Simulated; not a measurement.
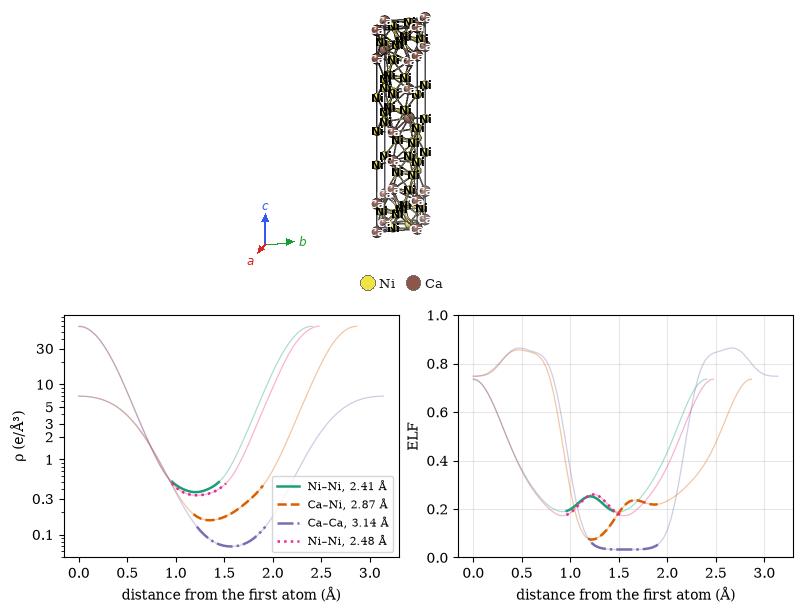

Figure 1: CaNi₃. Valence electron density and ELF along straight lines between neighbouring atoms. Thin, pale parts lie inside the atomic spheres. The structure is drawn too.

Space group R-3m; a structure from a database of computed crystals, not necessarily the ambient phase; computed pressure about 2 GPa in this cell; spin-polarised.

Computed with an electronic-structure code Kohn-Sham DFT of a periodic cell, PBE, built-in PAW.

Core electrons are frozen (PAW), and the valence fields are smoothed inside the atomic spheres.

**What can be read from the curves?**

Ni–Ni (2.41 Å): ρ at the midpoint is about 0.37 e/Å³; the ELF is about 0.25 at the midpoint; no localised pair shows between them.
Ca–Ni (2.87 Å): the density is about 0.16 e/Å³ at the midpoint; the ELF is about 0.15 at the midpoint (no shared electron pair shows on this line).
Ca–Ca (3.14 Å): ρ is about 0.07 e/Å³ halfway; the ELF is about 0.05 at the midpoint: no shared electron pair shows on this line.
Ni–Ni (2.48 Å): ρ at the midpoint is about 0.33 e/Å³; the ELF is about 0.25 at the midpoint: no localised pair shows between them.

The PBE single point behind this (12 atoms in its input) needed 37 s (wall time) on 2 threads of Intel Xeon at 2.5 GHz (Skylake/Cascade Lake), with a peak memory of 0.67 GiB. The host was shared, so the time is rough. The program was a development build.
